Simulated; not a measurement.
# C: geometry relaxation (part 1 of 2)

C (R-3m, 4 atoms in the cell), computed with DFT PBEsol+D3(BJ), scalar-relativistic, plane waves, PAW, PAW set soft_1, no spin polarisation.

The structure derives from an entry of the Crystallography Open Database.

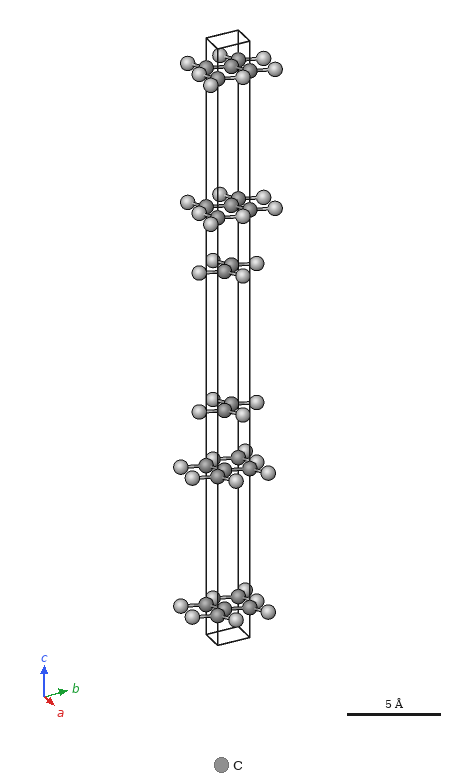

Figure 1. The input geometry (ball-and-stick view of the cell 3 times as large as that of the calculation, set on its symmetry axes, seen slightly off an axis; neighbours outside the cell are drawn fainter). An atom can appear more than once, as a periodic image. Near neighbours in the periodic cell (some may lie outside the picture): C has 3 C at 1.42 Å.

Input
```yaml
crystal:
  lattice:
    - [1.2299994602, 0.7101405194, 11.15]
    - [-1.2299994602, 0.7101405194, 11.15]
    - [0.0, -1.4202810389, 11.15]
  atoms:
    - { symbol: C, position: [0.05, 0.05, 0.05] }
    - { symbol: C, position: [0.95, 0.95, 0.95] }
    - { symbol: C, position: [0.283, 0.283, 0.283] }
    - { symbol: C, position: [0.717, 0.717, 0.717] }
basis:
  ecutwfc: 520.0
kpoints:
  mp_grid: { grid: [21, 21, 21] }
hamiltonian:
  xc: pbesol
  pseudopotentials: { kind: paw, paw: { folder: soft_1 } }
  dispersion: d3bj
scf:
  occupations: { method: gaussian, width: 0.1 }
output:
  forces: true
  stress: true
  eigenvalues: true
  write_density: true
  write_potential: true
  elf: true
  volumetric_format: npy
relax:
  adjacent_minimum: "off"
  f_tol: 0.005
  max_steps: 80
  cell: { stress_tol: 0.05 }
```

Launched with:
```bash
dft run input.yaml --threads 2 --pin off --max-ram 4096MiB --backend cpu --events-out ev --progress --plain --runs-dir out
```

The program's output
```
Warning: [file] the record states the generating functional pbe (its physics header spells it `PBE`), which answers neither for hamiltonian.xc's functional nor for the pbesol family's — results may be inconsistent (PPs are generated against a specific XC)
basis.fft_grid_basis auto: the FFT boxes are laid along the combinations [[1, -1, 0], [0, 1, 0], [0, -1, 1]] of the cell's own vectors, 2.460, 11.240 and 2.460 Å long. The dense box has 20×90×20 points. Along the cell's own vectors, as sized, it would have 90×90×90, 20.25 times as many. Of the 12 symmetry operations that the crystal satisfies within crystal.symmetry.tolerance (time reversal apart; of a slab, those that keep its plane) the dense box along the cell's own vectors carries 12, and the one as laid loses 8 of those. basis.fft_grid_basis: typed keeps the cell's own vectors: state it where this run's energies or levels are differenced outside the engine with another run's, or held beside a run that keeps those vectors. Those combinations have planes normal to reciprocal vector 3, as the cell's own vectors have. Each planar average written beside output.write_density, output.write_potential has a row for each plane of the box: 20. The volumetric files lie along those combinations, not along the cell's own vectors: a cube or XSF file states them, and fields.json those of NumPy files.
Engine: dft, aarch64-unknown-linux-gnu
Pseudopotentials: kind: paw
Pseudopotential: C, paw, valence charge 4, recommended cutoff 420 eV (normal), [file]
Functional definition: PBEsol
  exchange = pbesol_x
  correlation = pbesol_c
Crystal: 4 atoms, lattice volume = 58.435 Å³
Basis set: ecut = 520 eV, 1583 PW (Γ), FFT grids on a1−a2, a2, −a2+a3, exchange–correlation on 40×180×40 points (8 copies of the dense FFT grid, shifted against one another)
Bands: 12, of which v1, the nominal top of the filled ones, is band 8 counted from 1 (7 counted from 0)
Symmetry: 12 space group operations
Space group: R-3m (ITA 166), of the structure as read, at distance tolerance 3.9e-5 Å
k-points: 891 of 9261
Non-local potential: C, projectors of the file, l = 0: 2, l = 1: 2, l = 2: 1
PAW form: soft (Blöchl's): semilocal exchange-correlation on the pseudo side does not see the compensation charge
PAW frozen core: C, regenerated for the run's functional, and the local potential with it (the file was generated under x = pbe(κ = 0.804, μ = 0.2195149727645171), c = pbe(β = 0.06672455060314922))
PAW one-centre angular grid: C, 110 points (default); XC on 64 Gauss nodes
Initial density: superposition of atomic densities (chi_scale 0.1, normalization cell)
Initial wavefunctions: pseudopotential atomic-orbital guess
Functional: x = pbesol(κ = 0.804, μ = 0.12345679012345678), c = pbesol(β = 0.046)
SCF iter   1: F=—  HF=-989.287937 eV  |F-HF|=—  |Δ(HF+E_count)|=         —  Δρ=9.90e-2  dr2=5.02e0  ethr=3.10e-3  ⟨swp⟩=5.9  Hψ=70094  notcnv=0
preconditioner: auto → none  [metal: Δε(μ)=0.000 eV  Ē_g=16.352 eV  σ=0.100 eV  W_gap=0.00  n_scr=6 (ndim 8)  ℏωp=19.4 eV  f_vac=0.367  D(μ)=0.10/eV (n_scr^D=0)  sad-step TF]
SCF iter   2: F=—  HF=-987.932849 eV  |F-HF|=—  |Δ(HF+E_count)|=    1.36e0  Δρ=5.44e-2  dr2=1.87e0  ethr=3.10e-3  ⟨swp⟩=2.1  Hψ=27720  notcnv=0
SCF iter   3: F=—  HF=-987.088807 eV  |F-HF|=—  |Δ(HF+E_count)|=   8.44e-1  Δρ=6.94e-3  dr2=5.82e-2  ethr=3.10e-3  ⟨swp⟩=4.2  Hψ=39190  notcnv=0
SCF iter   4: F=—  HF=-987.096809 eV  |F-HF|=—  |Δ(HF+E_count)|=   8.00e-3  Δρ=4.97e-3  dr2=6.96e-2  ethr=3.64e-4  ⟨swp⟩=3.3  Hψ=29177  notcnv=0  defer=6
SCF iter   5: F=—  HF=-987.078482 eV  |F-HF|=—  |Δ(HF+E_count)|=   1.83e-2  Δρ=1.46e-3  dr2=4.90e-3  ethr=3.64e-4  ⟨swp⟩=2.7  Hψ=18339  notcnv=0
SCF iter   6: F=—  HF=-987.077378 eV  |F-HF|=—  |Δ(HF+E_count)|=   1.10e-3  Δρ=2.58e-4  dr2=9.23e-5  ethr=3.06e-5  ⟨swp⟩=2.3  Hψ=16689  notcnv=0
SCF iter   7: F=—  HF=-987.077356 eV  |F-HF|=—  |Δ(HF+E_count)|=   2.20e-5  Δρ=6.21e-5  dr2=1.09e-6  ethr=5.77e-7  ⟨swp⟩=2.3  Hψ=17308  notcnv=0
SCF iter   8: F=—  HF=-987.077357 eV  |F-HF|=—  |Δ(HF+E_count)|=   2.36e-7  Δρ=2.94e-5  dr2=1.97e-7  ethr=6.25e-10  ⟨swp⟩=14.5  Hψ=106103  notcnv=0
SCF iter   9: F=-987.077357 eV  HF=-987.077357 eV  |F-HF|=2.90e-9  |Δ(HF+E_count)|=   9.89e-8  Δρ=2.02e-6  dr2=1.51e-9  ethr=6.25e-10  ⟨swp⟩=10.5  Hψ=75709  notcnv=0
SCF 1 converged in 9 iterations: F = -987.077357 eV  dr2 = 1.51e-9
  greatest PAW one-centre occupation: 0.673 electrons in one spin orbital (limit 2), on the C atom at site 1 (counted from 0), in its partial waves of l = 0
relax step   1: F+E_penalty+E_count = -987.07735679 eV  Δ(F+E_penalty+E_count) = +0.000e0 eV  max|allowed force component| = 1.813e-1 eV/Å  Δτ_max = 0.0000 Å  P = -0.437 GPa  Ω = 58.435 Å³  (9 SCF iters, dr2 threshold 1.00e-7 eV, accepted)
Crystal: 4 atoms, lattice volume = 58.151 Å³
Initial density: handed on by an earlier stage of this run
Initial wavefunctions: those handed on with the density
iter 1 solved again at ethr=6.35e-5 eV; its pass at ethr=3.10e-3 eV (dr2=1.02e-2 eV) is discarded
SCF iter   1: F=—  HF=-987.082489 eV  |F-HF|=—  |Δ(HF+E_count)|=         —  Δρ=4.45e-3  dr2=1.05e-2  ethr=6.35e-5  ⟨swp⟩=2.0  Hψ=80730  notcnv=0
preconditioner: auto → none  [metal: Δε(μ)=0.000 eV  Ē_g=15.221 eV  σ=0.100 eV  W_gap=0.00  n_scr=6 (ndim 8)  ℏωp=19.5 eV  f_vac=0.398  D(μ)=0.10/eV (n_scr^D=0)]
SCF iter   2: F=—  HF=-987.080099 eV  |F-HF|=—  |Δ(HF+E_count)|=   2.39e-3  Δρ=1.50e-3  dr2=3.03e-3  ethr=6.35e-5  ⟨swp⟩=2.2  Hψ=16131  notcnv=0
SCF iter   3: F=—  HF=-987.079348 eV  |F-HF|=—  |Δ(HF+E_count)|=   7.51e-4  Δρ=1.07e-3  dr2=2.88e-4  ethr=1.89e-5  ⟨swp⟩=2.2  Hψ=14819  notcnv=0
SCF iter   4: F=—  HF=-987.079276 eV  |F-HF|=—  |Δ(HF+E_count)|=   7.21e-5  Δρ=2.13e-4  dr2=9.13e-6  ethr=1.80e-6  ⟨swp⟩=2.0  Hψ=17704  notcnv=0
SCF iter   5: F=-987.079275 eV  HF=-987.079276 eV  |F-HF|=1.56e-7  |Δ(HF+E_count)|=   2.18e-7  Δρ=3.11e-5  dr2=3.13e-7  ethr=2.50e-9  ⟨swp⟩=10.0  Hψ=95856  notcnv=0
SCF 2 converged in 5 iterations: F = -987.079275 eV  dr2 = 3.13e-7
[... from here on the iterations of each SCF are left out, up to the last one ...]
relax step   2: F+E_penalty+E_count = -987.07927547 eV  Δ(F+E_penalty+E_count) = -1.919e-3 eV  max|allowed force component| = 5.280e-2 eV/Å  Δτ_max = 0.0229 Å  P = -0.162 GPa  Ω = 58.151 Å³  energy of the carried Pulay correction = +1.045e-5 eV  (5 SCF iters, dr2 threshold 4.00e-7 eV, accepted)
Crystal: 4 atoms, lattice volume = 58.097 Å³
Basis set: ecut = 520 eV, 1571 PW (Γ), FFT grids on a1−a2, a2, −a2+a3, exchange–correlation on 40×180×40 points (8 copies of the dense FFT grid, shifted against one another)
preconditioner: auto → none  [metal: Δε(μ)=0.000 eV  Ē_g=15.196 eV  σ=0.100 eV  W_gap=0.00  n_scr=6 (ndim 8)  ℏωp=19.5 eV  f_vac=0.390  D(μ)=0.10/eV (n_scr^D=0)]
SCF 3 converged in 6 iterations: F = -987.079531 eV  dr2 = 8.67e-8
relax step   3: F+E_penalty+E_count = -987.07953077 eV  Δ(F+E_penalty+E_count) = -2.553e-4 eV  max|allowed force component| = 2.740e-2 eV/Å  Δτ_max = 0.0338 Å  P = -0.126 GPa  Ω = 58.097 Å³  energy of the carried Pulay correction = +1.246e-5 eV  (6 SCF iters, dr2 threshold 1.74e-7 eV, accepted)
Crystal: 4 atoms, lattice volume = 56.700 Å³
Basis set: ecut = 520 eV, 1535 PW (Γ), FFT grids on a1−a2, a2, −a2+a3, exchange–correlation on 40×180×40 points (8 copies of the dense FFT grid, shifted against one another)
preconditioner: auto → none  [metal: Δε(μ)=0.000 eV  Ē_g=15.272 eV  σ=0.100 eV  W_gap=0.00  n_scr=6 (ndim 8)  ℏωp=19.7 eV  f_vac=0.376  D(μ)=0.10/eV (n_scr^D=0)]
SCF 4 converged in 7 iterations: F = -987.080997 eV  dr2 = 1.23e-9
relax step   4: F+E_penalty+E_count = -987.08099747 eV  Δ(F+E_penalty+E_count) = -1.467e-3 eV  max|allowed force component| = 2.517e-3 eV/Å  Δτ_max = 0.0209 Å  P = -0.029 GPa  Ω = 56.700 Å³  energy of the carried Pulay correction = +6.468e-5 eV  (7 SCF iters, dr2 threshold 1.13e-7 eV, accepted)
Crystal: 4 atoms, lattice volume = 53.820 Å³
Basis set: ecut = 520 eV, 1461 PW (Γ), FFT grids on a1−a2, a2, −a2+a3, exchange–correlation on 40×180×40 points (8 copies of the dense FFT grid, shifted against one another)
preconditioner: auto → none  [metal: Δε(μ)=0.000 eV  Ē_g=15.383 eV  σ=0.100 eV  W_gap=0.00  n_scr=6 (ndim 8)  ℏωp=20.2 eV  f_vac=0.348  D(μ)=0.10/eV (n_scr^D=0)]
SCF 5 converged in 8 iterations: F = -987.084133 eV  dr2 = 5.22e-10
relax step   5: F+E_penalty+E_count = -987.08413321 eV  Δ(F+E_penalty+E_count) = -3.136e-3 eV  max|allowed force component| = 1.564e-2 eV/Å  Δτ_max = 0.0691 Å  P = +0.122 GPa  Ω = 53.820 Å³  energy of the carried Pulay correction = +1.765e-4 eV  (8 SCF iters, dr2 threshold 3.58e-8 eV, accepted)
Crystal: 4 atoms, lattice volume = 50.951 Å³
Basis set: ecut = 520 eV, 1375 PW (Γ), FFT grids on a1−a2, a2, −a2+a3, exchange–correlation on 40×180×40 points (8 copies of the dense FFT grid, shifted against one another)
preconditioner: auto → none  [metal: Δε(μ)=0.000 eV  Ē_g=15.436 eV  σ=0.100 eV  W_gap=0.00  n_scr=6 (ndim 8)  ℏωp=20.8 eV  f_vac=0.312  D(μ)=0.10/eV (n_scr^D=0)]
SCF 6 converged in 7 iterations: F = -987.088608 eV  dr2 = 7.75e-8
relax step   6: F+E_penalty+E_count = -987.08860836 eV  Δ(F+E_penalty+E_count) = -4.475e-3 eV  max|allowed force component| = 2.701e-2 eV/Å  Δτ_max = 0.0842 Å  P = +0.232 GPa  Ω = 50.951 Å³  energy of the carried Pulay correction = +2.937e-4 eV  (7 SCF iters, dr2 threshold 9.96e-8 eV, accepted)
Crystal: 4 atoms, lattice volume = 48.080 Å³
Basis set: ecut = 520 eV, 1319 PW (Γ), FFT grids on a1−a2, a2, −a2+a3, exchange–correlation on 40×180×40 points (8 copies of the dense FFT grid, shifted against one another)
preconditioner: auto → none  [metal: Δε(μ)=0.000 eV  Ē_g=15.493 eV  σ=0.100 eV  W_gap=0.00  n_scr=6 (ndim 8)  ℏωp=21.4 eV  f_vac=0.281  D(μ)=0.10/eV (n_scr^D=0)]
SCF 7 converged in 7 iterations: F = -987.095276 eV  dr2 = 1.10e-7
relax step   7: F+E_penalty+E_count = -987.09527624 eV  Δ(F+E_penalty+E_count) = -6.668e-3 eV  max|allowed force component| = 3.607e-2 eV/Å  Δτ_max = 0.0963 Å  P = +0.374 GPa  Ω = 48.080 Å³  energy of the carried Pulay correction = +4.174e-4 eV  (7 SCF iters, dr2 threshold 2.94e-7 eV, accepted)
Crystal: 4 atoms, lattice volume = 45.213 Å³
Basis set: ecut = 520 eV, 1221 PW (Γ), FFT grids on a1−a2, a2, −a2+a3, exchange–correlation on 40×180×40 points (8 copies of the dense FFT grid, shifted against one another)
preconditioner: auto → none  [metal: Δε(μ)=0.000 eV  Ē_g=15.550 eV  σ=0.100 eV  W_gap=0.00  n_scr=6 (ndim 8)  ℏωp=22.1 eV  f_vac=0.242  D(μ)=0.10/eV (n_scr^D=0)]
SCF 8 converged in 7 iterations: F = -987.105179 eV  dr2 = 1.16e-7
relax step   8: F+E_penalty+E_count = -987.10517946 eV  Δ(F+E_penalty+E_count) = -9.903e-3 eV  max|allowed force component| = 4.541e-2 eV/Å  Δτ_max = 0.1066 Å  P = +0.536 GPa  Ω = 45.213 Å³  energy of the carried Pulay correction = +5.477e-4 eV  (7 SCF iters, dr2 threshold 4.00e-7 eV, accepted)
Crystal: 4 atoms, lattice volume = 42.350 Å³
Basis set: ecut = 520 eV, 1135 PW (Γ), FFT grids on a1−a2, a2, −a2+a3, exchange–correlation on 40×180×40 points (8 copies of the dense FFT grid, shifted against one another)
preconditioner: auto → none  [metal: Δε(μ)=0.001 eV  Ē_g=15.605 eV  σ=0.100 eV  W_gap=0.01  n_scr=4 (ndim 8)  ℏωp=22.8 eV  f_vac=0.199  D(μ)=0.10/eV (n_scr^D=0)]
SCF 9 converged in 7 iterations: F = -987.119657 eV  dr2 = 1.27e-7
relax step   9: F+E_penalty+E_count = -987.11965666 eV  Δ(F+E_penalty+E_count) = -1.448e-2 eV  max|allowed force component| = 5.721e-2 eV/Å  Δτ_max = 0.1171 Å  P = +0.736 GPa  Ω = 42.350 Å³  energy of the carried Pulay correction = +6.854e-4 eV  (7 SCF iters, dr2 threshold 4.00e-7 eV, accepted)
Crystal: 4 atoms, lattice volume = 39.433 Å³
Basis set: ecut = 520 eV, 1073 PW (Γ), FFT grids on a1−a2, a2, −a2+a3, exchange–correlation on 40×180×40 points (8 copies of the dense FFT grid, shifted against one another)
preconditioner: auto → none  [metal: Δε(μ)=0.009 eV  Ē_g=15.672 eV  σ=0.100 eV  W_gap=0.05  n_scr=4 (ndim 8)  ℏωp=23.7 eV  f_vac=0.148  D(μ)=0.10/eV (n_scr^D=0)]
SCF 10 converged in 7 iterations: F = -987.139945 eV  dr2 = 1.28e-7
relax step  10: F+E_penalty+E_count = -987.13994488 eV  Δ(F+E_penalty+E_count) = -2.029e-2 eV  max|allowed force component| = 7.370e-2 eV/Å  Δτ_max = 0.1306 Å  P = +1.027 GPa  Ω = 39.433 Å³  energy of the carried Pulay correction = +8.338e-4 eV  (7 SCF iters, dr2 threshold 4.00e-7 eV, accepted)
Crystal: 4 atoms, lattice volume = 36.568 Å³
Basis set: ecut = 520 eV, 999 PW (Γ), FFT grids on a1−a2, a2, −a2+a3, exchange–correlation on 40×180×40 points (8 copies of the dense FFT grid, shifted against one another)
preconditioner: auto → none  [metal: Δε(μ)=0.056 eV  Ē_g=15.754 eV  σ=0.100 eV  W_gap=0.31  n_scr=4 (ndim 8)  ℏωp=24.6 eV  f_vac=0.079  D(μ)=0.09/eV (n_scr^D=0)]
SCF 11 converged in 7 iterations: F = -987.164593 eV  dr2 = 1.06e-7
relax step  11: F+E_penalty+E_count = -987.16459289 eV  Δ(F+E_penalty+E_count) = -2.465e-2 eV  max|allowed force component| = 8.801e-2 eV/Å  Δτ_max = 0.1480 Å  P = +1.493 GPa  Ω = 36.568 Å³  energy of the carried Pulay correction = +9.885e-4 eV  (7 SCF iters, dr2 threshold 4.00e-7 eV, accepted)
Crystal: 4 atoms, lattice volume = 36.346 Å³
Basis set: ecut = 520 eV, 973 PW (Γ), FFT grids on a1−a2, a2, −a2+a3, exchange–correlation on 40×180×40 points (8 copies of the dense FFT grid, shifted against one another)
preconditioner: auto → none  [insulator: Δε(μ)=0.203 eV  Ē_g=15.702 eV  σ=0.100 eV  W_gap=0.85  n_scr=4 (ndim 8)  ℏωp=24.6 eV  f_vac=0.027  D(μ)=0.04/eV (n_scr^D=0)  ε∞_Penn≈3.5]
SCF 12 converged in 7 iterations: F = -987.186529 eV  dr2 = 9.04e-9
relax step  12: F+E_penalty+E_count = -987.18652944 eV  Δ(F+E_penalty+E_count) = -2.194e-2 eV  max|allowed force component| = 3.148e-2 eV/Å  Δτ_max = 0.1972 Å  P = +1.022 GPa  Ω = 36.346 Å³  energy of the carried Pulay correction = +1.001e-3 eV  (7 SCF iters, dr2 threshold 4.00e-7 eV, accepted)
Crystal: 4 atoms, lattice volume = 33.625 Å³
Basis set: ecut = 520 eV, 899 PW (Γ), FFT grids on a1−a2, a2, −a2+a3, exchange–correlation on 40×180×40 points (8 copies of the dense FFT grid, shifted against one another)
preconditioner: auto → none  [insulator: Δε(μ)=0.344 eV  Ē_g=15.842 eV  σ=0.100 eV  W_gap=0.98  n_scr=4 (ndim 8)  ℏωp=25.6 eV  f_vac=0.000  D(μ)=0.01/eV (n_scr^D=0)  ε∞_Penn≈3.6]
SCF 13 converged in 6 iterations: F = -987.171480 eV  dr2 = 2.59e-8
relax step  13: F+E_penalty+E_count = -987.17148001 eV  Δ(F+E_penalty+E_count) = +1.505e-2 eV  max|allowed force component| = 5.669e-2 eV/Å  Δτ_max = 0.0960 Å  P = +1.403 GPa  Ω = 33.625 Å³  energy of the carried Pulay correction = +1.157e-3 eV  (6 SCF iters, dr2 threshold 4.00e-7 eV, rejected (line search))
Crystal: 4 atoms, lattice volume = 35.974 Å³
preconditioner: auto → none  [insulator: Δε(μ)=0.229 eV  Ē_g=15.623 eV  σ=0.100 eV  W_gap=0.90  n_scr=4 (ndim 8)  ℏωp=24.8 eV  f_vac=0.064  D(μ)=0.03/eV (n_scr^D=0)  ε∞_Penn≈3.5]
the search or the solves at the SCF's close seem to have found levels that the self-consistency loop had missed (the run counts 5). By its estimate they hold under 1e-12 electrons; where the run keeps them, the occupations were computed again with them
SCF 14 converged in 9 iterations: F = -987.188992 eV  dr2 = 9.88e-12
relax step  14: F+E_penalty+E_count = -987.18899176 eV  Δ(F+E_penalty+E_count) = -2.462e-3 eV  max|allowed force component| = 6.460e-3 eV/Å  Δτ_max = 0.0263 Å  P = -0.113 GPa  Ω = 35.974 Å³  energy of the carried Pulay correction = +1.022e-3 eV  (9 SCF iters, accepted)
Crystal: 4 atoms, lattice volume = 35.658 Å³
Basis set: ecut = 520 eV, 967 PW (Γ), FFT grids on a1−a2, a2, −a2+a3, exchange–correlation on 40×180×40 points (8 copies of the dense FFT grid, shifted against one another)
preconditioner: auto → none  [insulator: Δε(μ)=0.260 eV  Ē_g=15.687 eV  σ=0.100 eV  W_gap=0.93  n_scr=4 (ndim 8)  ℏωp=24.9 eV  f_vac=0.020  D(μ)=0.02/eV (n_scr^D=0)  ε∞_Penn≈3.5]
SCF 15 converged in 6 iterations: F = -987.189373 eV  dr2 = 2.64e-8
relax step  15: F+E_penalty+E_count = -987.18937316 eV  Δ(F+E_penalty+E_count) = -3.814e-4 eV  max|allowed force component| = 5.748e-4 eV/Å  Δτ_max = 0.0104 Å  P = -0.006 GPa  Ω = 35.658 Å³  energy of the carried Pulay correction = +1.040e-3 eV  (6 SCF iters, dr2 threshold 2.22e-7 eV, accepted)
Basis set: ecut = 520 eV, 967 PW (Γ), FFT grids on a1−a2, a2, −a2+a3, exchange–correlation on 40×108×40 points (8 copies of the dense FFT grid, shifted against one another)
Initial wavefunctions: pseudopotential atomic-orbital guess (no wavefunctions were taken with the density)
iter 1 solved again at ethr=1.58e-7 eV; its pass at ethr=3.10e-3 eV (dr2=2.53e-5 eV) is discarded
SCF iter   1: F=—  HF=-987.188290 eV  |F-HF|=—  |Δ(HF+E_count)|=         —  Δρ=2.16e-4  dr2=1.28e-6  ethr=1.58e-7  ⟨swp⟩=3.8  Hψ=91052  notcnv=0
preconditioner: auto → none  [insulator: Δε(μ)=0.259 eV  Ē_g=15.680 eV  σ=0.100 eV  W_gap=0.93  n_scr=4 (ndim 8)  ℏωp=24.9 eV  f_vac=0.023  D(μ)=0.02/eV (n_scr^D=0)  ε∞_Penn≈3.5]
SCF iter   2: F=—  HF=-987.188302 eV  |F-HF|=—  |Δ(HF+E_count)|=   1.24e-5  Δρ=1.09e-4  dr2=3.22e-7  ethr=8.00e-9  ⟨swp⟩=1.8  Hψ=13820  notcnv=0
SCF iter   3: F=—  HF=-987.188305 eV  |F-HF|=—  |Δ(HF+E_count)|=   3.13e-6  Δρ=1.56e-5  dr2=8.67e-8  ethr=2.01e-9  ⟨swp⟩=2.0  Hψ=17775  notcnv=0
SCF iter   4: F=—  HF=-987.188305 eV  |F-HF|=—  |Δ(HF+E_count)|=   2.04e-8  Δρ=1.36e-6  dr2=1.99e-10  ethr=5.42e-10  ⟨swp⟩=2.6  Hψ=17577  notcnv=0
SCF iter   5: F=—  HF=-987.188305 eV  |F-HF|=—  |Δ(HF+E_count)|=  4.11e-10  Δρ=4.93e-7  dr2=1.12e-10  ethr=1.00e-12  ⟨swp⟩=7.2  Hψ=53858  notcnv=0
SCF iter   6: F=-987.188305 eV  HF=-987.188305 eV  |F-HF|=5.00e-12  |Δ(HF+E_count)|=  1.51e-11  Δρ=1.82e-7  dr2=6.27e-12  ethr=1.00e-12  ⟨swp⟩=4.9  Hψ=53346  notcnv=0
SCF 16 converged in 6 iterations: F = -987.188305 eV  dr2 = 6.27e-12
relax step  16: F+E_penalty+E_count = -987.18830541 eV  Δ(F+E_penalty+E_count) = +1.068e-3 eV  max|allowed force component| = 5.487e-4 eV/Å  Δτ_max = 0.0000 Å  P = +0.002 GPa  Ω = 35.658 Å³  stress off target by 3.59e-2 GPa  SCF on the basis re-selected at this cell (its energy is not comparable with the rows above)  (6 SCF iters)
```

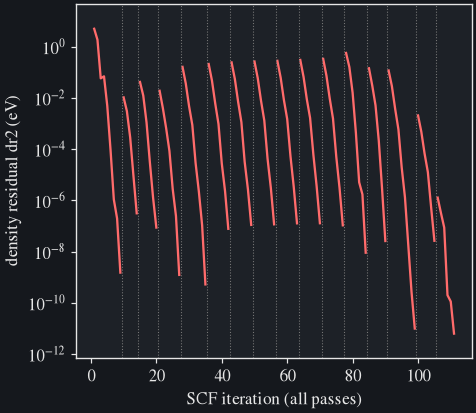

Figure 2. Convergence of the self-consistent field: density residual dr2 against the SCF iteration. The dotted lines part the SCF passes of the relaxation: geometry steps, rejected trials and re-solves on a re-selected basis. The 16 passes take 5 to 9 iterations each, 111 in all.

Timing: the PBEsol+D3(BJ) cell relaxation behind this (4 atoms in its input) took 17 min of wall time on 2 threads of Arm Neoverse N1, with a peak memory of 1.1 GiB. The host was shared, so the time is rough. The program was a development build.
